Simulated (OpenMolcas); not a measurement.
Multiconfigurational calculation for Cr³⁺

- system: Cr³⁺, among 4 point charges of −2 e at 1.91 Å, tetrahedron (Td), whose field is part of the energies.
- method: state-averaged CASSCF, active space 3 electrons in the shell 3d, basis ANO-RCC-VTZP, DKH2 scalar Hamiltonian, spin-orbit coupling by RASSI with atomic mean-field integrals (OpenMolcas)

## Input
```
&GATEWAY
Coord
1

Cr 0.0 0.0 0.0
Basis=ANO-RCC-VTZP
Group=NoSym
NoMove
AngMom=0.0 0.0 0.0
AMFI
XField
4 Angstrom 0
1.102739 1.102739 1.102739 -2.000000
1.102739 -1.102739 -1.102739 -2.000000
-1.102739 1.102739 -1.102739 -2.000000
-1.102739 -1.102739 1.102739 -2.000000
&SEWARD
&RASSCF
FileOrb=start.orb
Symmetry=1
Spin=4
nActEl=3 0 0
Inactive=9
Ras2=5
CIRoot=10 10 1
SDav=10
CIMx=300
Iter=120 100
PrWF=0.3
OrbListing=Nothing
MaxOrb=0
>>> COPY $Project.JobIph JOB001
&RASSCF
FileOrb=start.orb
Symmetry=1
Spin=2
nActEl=3 0 0
Inactive=9
Ras2=5
CIRoot=40 40 1
SDav=40
CIMx=300
Iter=120 100
PrWF=0.3
OrbListing=Nothing
MaxOrb=0
>>> COPY $Project.JobIph JOB002
&RASSI
NrOfJobIphs=2 10 40
1 2 3 4 5 6 7 8 9 10
1 2 3 4 5 6 7 8 9 10 11 12 13 14 15 16 17 18 19 20 21 22 23 24 25 26 27
28 29 30 31 32 33 34 35 36 37 38 39 40
IphNames
JOB001
JOB002
EJob
SpinOrbit
DIPRint=1.0
SOCoupling=1000.0
Subsets=2
Property=9
'ANGMOM' 1 'ANGMOM' 2 'ANGMOM' 3 'MLTPL  1' 1 'MLTPL  1' 2 'MLTPL  1' 3
'AMFI' 1 'AMFI' 2 'AMFI' 3
SOProperty=3
'ANGMOM' 1 'ANGMOM' 2 'ANGMOM' 3
```

The file start.orb holds starting orbitals from an earlier step. A driver script formed the levels outside the program, from RASSI's spin-orbit matrix and the active-space energies, averaged over the components of each term or state.

## The program's output (extracts)
```
--- SEWARD ---
Basis set label: CR.ANO-RCC...6S5P3D2F1G.

      Electronic valence basis set:
      ------------------
      Associated Effective Charge  24.000000 au
      Associated Actual Charge     24.000000 au
      Nuclear Model: Point charge

      Shell  nPrim  nBasis  Cartesian Spherical Contaminant
         s      21       6        X
         p      15       5        X
         d      10       3                 X
         f       6       2                 X
         g       4       1                 X
                  Relativistic Douglas-Kroll-Hess integrals:
                    - DKH order of Hamiltonian: 2
                    - DKH order of Properties : 0
                  Atomic mean-field integrals
--- RASSCF ---
Wave function specifications:
      -----------------------------

      Number of closed shell electrons          18
      Number of electrons in active shells       3
      Max number of holes in RAS1 space          0
      Max nr of electrons in RAS3 space          0
      Number of inactive orbitals                9
      Number of active orbitals                  5
      Number of secondary orbitals              45
      Spin quantum number                      1.5
      State symmetry                             1
Orbital specifications:
      -----------------------

      Symmetry species                           1
                                                 a
      Frozen orbitals                            0
      Inactive orbitals                          9
      Active orbitals                            5
      RAS1 orbitals                              0
      RAS2 orbitals                              5
      RAS3 orbitals                              0
      Secondary orbitals                        45
      Deleted orbitals                           0
      Number of basis functions                 59
      Number of CSFs                            10
      Number of root(s) required                10
      Iter CI   SX   CI       RASSCF       Energy    max ROT     max BLB   max BLB  Level Ln srch  Step   QN
          iter iter root      energy       change     param      element    value   shift minimum  type update
 Nr of preliminary CI iterations:   1
      Total energies have been shifted. Add                -1000.00 au
        1   1   13    0   -54.14706911    0.00E+00  -2.23E-01*   7  21 1 -3.81E-01*  0.09   0.00    SX    NO
        2   1   14    0   -54.38629460   -2.39E-01* -3.05E-02    9  23 1  1.94E-01*  0.37   0.00    SX    NO
        3   1   13    0   -54.40576940   -1.95E-02* -1.87E-02    7  21 1 -4.47E-02*  0.28   0.00    SX    NO
        4   1   13    0   -54.40755974   -1.79E-03*  6.04E-03    8  22 1  2.02E-02*  0.31   0.00    SX    NO
        5   1   12    0   -54.40780340   -2.44E-04*  1.73E-03    8  22 1 -6.49E-03*  0.30   0.74    QN   YES
        6   1    9    0   -54.40784097   -3.76E-05*  2.05E-04    9  10 1  1.96E-04*  0.30   1.01    QN   YES
        7   1    8    0   -54.40784110   -1.21E-07* -6.62E-05    7  11 1  7.43E-05   0.30   0.92    QN   YES
        8   1    7    0   -54.40784111   -1.80E-08* -6.14E-06    7  11 1  1.71E-05   0.30   1.11    QN   YES
        9   1    6    0   -54.40784111   -4.57E-10   1.22E-06    9  10 1  2.94E-06   0.30   1.16    QN   YES
      Convergence after  9 iterations
       10   1    6    0   -54.40784111   -2.36E-11   1.22E-06    6  16 1 -6.45E-07   0.30   1.16    QN   YES
      Natural orbitals and occupation numbers for root  1
      sym 1:   0.036738   0.963262   1.000000   0.036738   0.963262
      Natural orbitals and occupation numbers for root  2
      sym 1:   0.958724   0.041276   0.958724   0.041276   1.000000
      Natural orbitals and occupation numbers for root  3
      sym 1:   0.984507   0.015493   0.984507   0.015493   1.000000
::    RASSCF root number  1 Total energy:  -1054.43684420
::    RASSCF root number  2 Total energy:  -1054.43684420
::    RASSCF root number  3 Total energy:  -1054.43684420
::    RASSCF root number  4 Total energy:  -1054.42986001
::    RASSCF root number  5 Total energy:  -1054.42986001
::    RASSCF root number  6 Total energy:  -1054.42986001
::    RASSCF root number  7 Total energy:  -1054.42134329
::    RASSCF root number  8 Total energy:  -1054.35231840
::    RASSCF root number  9 Total energy:  -1054.35231840
::    RASSCF root number 10 Total energy:  -1054.35231840
--- RASSCF ---
Wave function specifications:
      -----------------------------

      Number of closed shell electrons          18
      Number of electrons in active shells       3
      Max number of holes in RAS1 space          0
      Max nr of electrons in RAS3 space          0
      Number of inactive orbitals                9
      Number of active orbitals                  5
      Number of secondary orbitals              45
      Spin quantum number                      0.5
      State symmetry                             1
Orbital specifications:
      -----------------------

      Symmetry species                           1
                                                 a
      Frozen orbitals                            0
      Inactive orbitals                          9
      Active orbitals                            5
      RAS1 orbitals                              0
      RAS2 orbitals                              5
      RAS3 orbitals                              0
      Secondary orbitals                        45
      Deleted orbitals                           0
      Number of basis functions                 59
      Number of CSFs                            40
      Number of root(s) required                40
      Iter CI   SX   CI       RASSCF       Energy    max ROT     max BLB   max BLB  Level Ln srch  Step   QN
          iter iter root      energy       change     param      element    value   shift minimum  type update
 Nr of preliminary CI iterations:   1
      Total energies have been shifted. Add                -1000.00 au
        1   1   12    0   -54.29225993    0.00E+00  -1.61E-02   13  30 1 -1.22E-02*  0.30   0.00    SX    NO
        2   1   12    0   -54.29319716   -9.37E-04*  1.31E-03    7  21 1 -1.20E-02*  0.28   0.00    SX    NO
        3   1   11    0   -54.29326184   -6.47E-05*  1.23E-03    7  21 1  1.83E-03*  0.29   0.00    SX    NO
        4   1   10    0   -54.29326905   -7.20E-06*  2.78E-04    7  21 1 -1.33E-03*  0.28   0.00    SX    NO
        5   1   10    0   -54.29326995   -9.08E-07*  1.10E-04    7  21 1  3.55E-04*  0.28   0.74    QN   YES
        6   1    6    0   -54.29327010   -1.42E-07*  1.02E-05    6  16 1 -2.13E-05   0.28   1.03    QN   YES
        7   1    5    0   -54.29327010   -1.28E-09   2.00E-06    6  16 1 -6.21E-06   0.28   1.24    QN   YES
      Convergence after  7 iterations
        8   1    5    0   -54.29327010   -6.18E-11   2.00E-06    7  11 1 -4.72E-07   0.28   1.24    QN   YES
      Natural orbitals and occupation numbers for root  1
      sym 1:   0.209480   0.293952   0.818284   0.277114   1.401170
      Natural orbitals and occupation numbers for root  2
      sym 1:   0.243250   0.226412   1.401170   0.310884   0.818284
      Natural orbitals and occupation numbers for root  3
      sym 1:   0.493284   0.443056   0.737712   0.505106   0.820842
::    RASSCF root number  1 Total energy:  -1054.35557461
::    RASSCF root number  2 Total energy:  -1054.35557461
::    RASSCF root number  3 Total energy:  -1054.35349156
::    RASSCF root number  4 Total energy:  -1054.35349156
::    RASSCF root number  5 Total energy:  -1054.35349156
::    RASSCF root number  6 Total energy:  -1054.35189404
::    RASSCF root number  7 Total energy:  -1054.35189404
::    RASSCF root number  8 Total energy:  -1054.35189404
::    RASSCF root number  9 Total energy:  -1054.34932343
::    RASSCF root number 10 Total energy:  -1054.32884417
::    RASSCF root number 11 Total energy:  -1054.32884417
::    RASSCF root number 12 Total energy:  -1054.32884417
::    RASSCF root number 13 Total energy:  -1054.32615717
::    RASSCF root number 14 Total energy:  -1054.32615717
::    RASSCF root number 15 Total energy:  -1054.32615717
::    RASSCF root number 16 Total energy:  -1054.32560446
::    RASSCF root number 17 Total energy:  -1054.32560446
::    RASSCF root number 18 Total energy:  -1054.32560446
::    RASSCF root number 19 Total energy:  -1054.32404056
::    RASSCF root number 20 Total energy:  -1054.32404056
::    RASSCF root number 21 Total energy:  -1054.31875178
::    RASSCF root number 22 Total energy:  -1054.31875178
::    RASSCF root number 23 Total energy:  -1054.31875178
::    RASSCF root number 24 Total energy:  -1054.31465318
::    RASSCF root number 25 Total energy:  -1054.31465318
::    RASSCF root number 26 Total energy:  -1054.31282974
::    RASSCF root number 27 Total energy:  -1054.31282974
::    RASSCF root number 28 Total energy:  -1054.31282974
::    RASSCF root number 29 Total energy:  -1054.24790677
::    RASSCF root number 30 Total energy:  -1054.24790677
--- RASSI ---
SPIN-FREE ENERGIES:
  (Shifted by EMIN (a.u.) =      -1054.4368442003)

 SF State       Relative EMIN(au)   Rel lowest level(eV)    D:o, cm**(-1)      L_eff

     1             0.0000000000        0.0000000000              0.0000         3.0
     2             0.0000000000        0.0000000000              0.0000         3.0
     3             0.0000000000        0.0000000000              0.0000         3.0
     4             0.0069841877        0.1900494280           1532.8520         3.0
     5             0.0069841877        0.1900494280           1532.8520         3.0
     6             0.0069841877        0.1900494280           1532.8520         3.0
     7             0.0155009090        0.4218012217           3402.0563         3.0
    11             0.0812695923        2.2114582655          17836.6138         4.0
    12             0.0812695923        2.2114582655          17836.6138         4.0
    13             0.0833526361        2.2681407750          18293.7891         4.0
    14             0.0833526361        2.2681407750          18293.7891         4.0
    15             0.0833526361        2.2681407750          18293.7891         4.0
    10             0.0845257954        2.3000640658          18551.2678         1.0
     8             0.0845257954        2.3000640658          18551.2678         1.0
     9             0.0845257954        2.3000640658          18551.2678         1.0
    16             0.0849501628        2.3116116912          18644.4057         4.0
    17             0.0849501628        2.3116116912          18644.4057         4.0
    18             0.0849501628        2.3116116912          18644.4057         4.0
    19             0.0875207733        2.3815615672          19208.5895         4.0
    20             0.1080000287        2.9388304961          23703.2665         3.0
    21             0.1080000287        2.9388304961          23703.2665         3.0
    22             0.1080000287        2.9388304961          23703.2665         3.0
    23             0.1106870333        3.0119476146          24292.9958         4.9
    24             0.1106870333        3.0119476146          24292.9958         4.9
    25             0.1106870333        3.0119476146          24292.9958         4.9
    26             0.1112397372        3.0269874546          24414.3003         4.7
    27             0.1112397372        3.0269874546          24414.3003         4.7
    28             0.1112397372        3.0269874546          24414.3003         4.7
    29             0.1128036441        3.0695435284          24757.5382         4.9
    30             0.1128036441        3.0695435284          24757.5382         4.9
    31             0.1180924179        3.2134583968          25918.2899         4.0
    32             0.1180924179        3.2134583968          25918.2899         4.0
    33             0.1180924179        3.2134583968          25918.2899         4.0
    34             0.1221910169        3.3249869565          26817.8284         2.2
    35             0.1221910169        3.3249869565          26817.8284         2.2
    36             0.1240144597        3.3746053639          27218.0278         2.6
    37             0.1240144597        3.3746053639          27218.0278         2.6
    38             0.1240144597        3.3746053639          27218.0278         2.6
    39             0.1889374307        5.1412494036          41466.9730         3.0
    40             0.1889374307        5.1412494036          41466.9730         3.0
Eigenvalues of complex Hamiltonian:
   -----------------------------------
  (Shifted by EMIN (a.u.) =      -1054.4368442003)

 SO State       Relative EMIN(au)   Rel lowest level(eV)    D:o, cm**(-1)     J-value

     1            -0.0013773476        0.0000000000              0.0000         1.8
     2            -0.0013773476        0.0000000000              0.0000         1.9
     3            -0.0013773476        0.0000000000              0.0000         1.9
     4            -0.0013773476        0.0000000000              0.0000         1.9
     5            -0.0010536595        0.0088080018             71.0413         2.2
     6            -0.0010536595        0.0088080018             71.0413         2.2
     7             0.0003738395        0.0476522290            384.3411         2.9
     8             0.0003738395        0.0476522290            384.3411         3.0
     9             0.0003738395        0.0476522290            384.3411         2.9
    10             0.0003738395        0.0476522290            384.3411         2.6
    11             0.0014741033        0.0775919333            625.8211         3.4
    12             0.0014741033        0.0775919333            625.8211         3.4
    13             0.0064986133        0.2143158148           1728.5736         2.6
    14             0.0064986133        0.2143158148           1728.5736         2.6
    15             0.0066290469        0.2178650937           1757.2005         2.5
    16             0.0066290469        0.2178650937           1757.2005         2.5
    17             0.0066290469        0.2178650937           1757.2005         2.7
    18             0.0066290469        0.2178650937           1757.2005         2.7
    19             0.0073681990        0.2379784481           1919.4256         3.0
    20             0.0073681990        0.2379784481           1919.4256         3.0
    21             0.0076485913        0.2456083097           1980.9646         3.6
    22             0.0076485913        0.2456083097           1980.9646         3.6
    23             0.0076485913        0.2456083097           1980.9646         2.9
    24             0.0076485913        0.2456083097           1980.9646         2.9
    25             0.0157680607        0.4665503288           3762.9822         2.8
    26             0.0157680607        0.4665503288           3762.9822         3.3
    27             0.0157680607        0.4665503288           3762.9822         3.3
    28             0.0157680607        0.4665503288           3762.9822         2.8
    29             0.0809039073        2.2389870078          18058.6481         2.9
    30             0.0809039073        2.2389870078          18058.6481         2.9
    31             0.0809039073        2.2389870078          18058.6481         3.2
    32             0.0809039073        2.2389870078          18058.6481         3.2
    33             0.0823989899        2.2796702791          18386.7808         2.8
    34             0.0823989899        2.2796702791          18386.7808         2.8
    35             0.0833589001        2.3057907665          18597.4567         0.4
    36             0.0833589001        2.3057907665          18597.4567         0.4
    37             0.0838286607        2.3185736026          18700.5573         3.4
    38             0.0838286607        2.3185736026          18700.5573         3.4
    39             0.0838286607        2.3185736026          18700.5573         3.2
    40             0.0838286607        2.3185736026          18700.5573         3.2
    41             0.0838559436        2.3193160081          18706.5452         1.6
Weights of the five most important spin-orbit-free states for each spin-orbit state.

 SO State  Total energy (au)           Spin-free states, spin, and weights
 -------------------------------------------------------------------------------------------------------
    1        -0.001377       1 1.5  0.4098    3 1.5  0.3700    2 1.5  0.1766    6 1.5  0.0242    4 1.5  0.0101
    2        -0.001377       2 1.5  0.3473    3 1.5  0.3427    1 1.5  0.2664    5 1.5  0.0196    6 1.5  0.0158
    3        -0.001377       2 1.5  0.3709    3 1.5  0.3253    1 1.5  0.2602    4 1.5  0.0232    6 1.5  0.0112
    4        -0.001377       2 1.5  0.3804    1 1.5  0.3388    3 1.5  0.2372    5 1.5  0.0205    4 1.5  0.0164
    5        -0.001054       1 1.5  0.3302    3 1.5  0.3302    2 1.5  0.3302    5 1.5  0.0031    4 1.5  0.0031
    6        -0.001054       3 1.5  0.3302    1 1.5  0.3302    2 1.5  0.3302    5 1.5  0.0031    6 1.5  0.0031
    7         0.000374       3 1.5  0.5321    1 1.5  0.2858    2 1.5  0.1484    5 1.5  0.0115    6 1.5  0.0111
    8         0.000374       2 1.5  0.4714    3 1.5  0.4090    1 1.5  0.0859    5 1.5  0.0118    4 1.5  0.0113
    9         0.000374       1 1.5  0.4506    2 1.5  0.4063    3 1.5  0.1095    4 1.5  0.0118    5 1.5  0.0112
   10         0.000374       1 1.5  0.4662    2 1.5  0.2623    3 1.5  0.2378    6 1.5  0.0129    4 1.5  0.0105
   11         0.001474       2 1.5  0.3283    3 1.5  0.3283    1 1.5  0.3283    5 1.5  0.0049    6 1.5  0.0049
   12         0.001474       2 1.5  0.3283    1 1.5  0.3283    3 1.5  0.3283    6 1.5  0.0049    5 1.5  0.0049
```

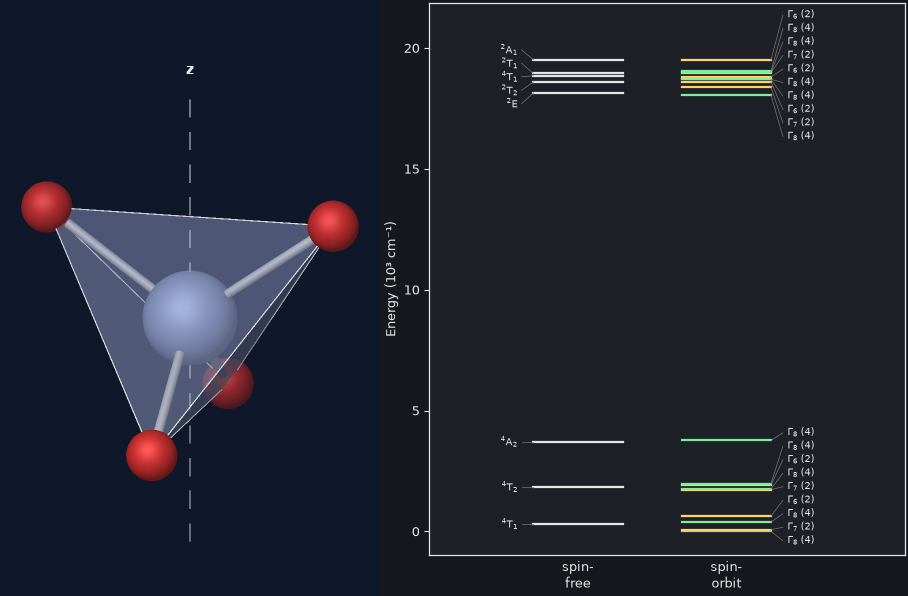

Figure 1. Cr³⁺ (3d³) among 4 point charges of −2 e at 1.91 Å, arranged as: tetrahedron (Td), with its levels. Labels give the representation in O, Td, D4 or D3 as the site allows (double group for half-integer spin) where it could be assigned and, in brackets, the degeneracy; spin-free states, where drawn, share the zero of the spin-orbit levels. The ground level is Γ₈, 4-fold degenerate, 100 % from states of spin multiplicity 4. The next level lies at 71 cm⁻¹ (Γ₇). The lowest spin-free state is ⁴T₁, from the free-ion F term; of the same spin there follow at 1,530 cm⁻¹ (⁴T₂), 3,400 cm⁻¹ (⁴A₂) and 18,600 cm⁻¹ (⁴T₁) above it. A ligand-field fit to the spin-free states gives |10Dq| = 1,920 cm⁻¹, B = 1,140 and C = 4,340 cm⁻¹ (rms misfit 60 cm⁻¹).

## Key numbers

```tsv
quantity	value
outcome	converged
energy of the lowest spin-free term	−1054.43684 hartree
energy of the lowest spin-orbit level	−1054.43822 hartree
largest spread among components of a term	0.0 cm⁻¹
hardware	1 CPU thread, shared host
wall time	11 s
```

## Notes

Without dynamic correlation the splittings between terms come out too large, often by 20 to 50 %. Limits: point charges lack covalency, field too small at true ligand charges.
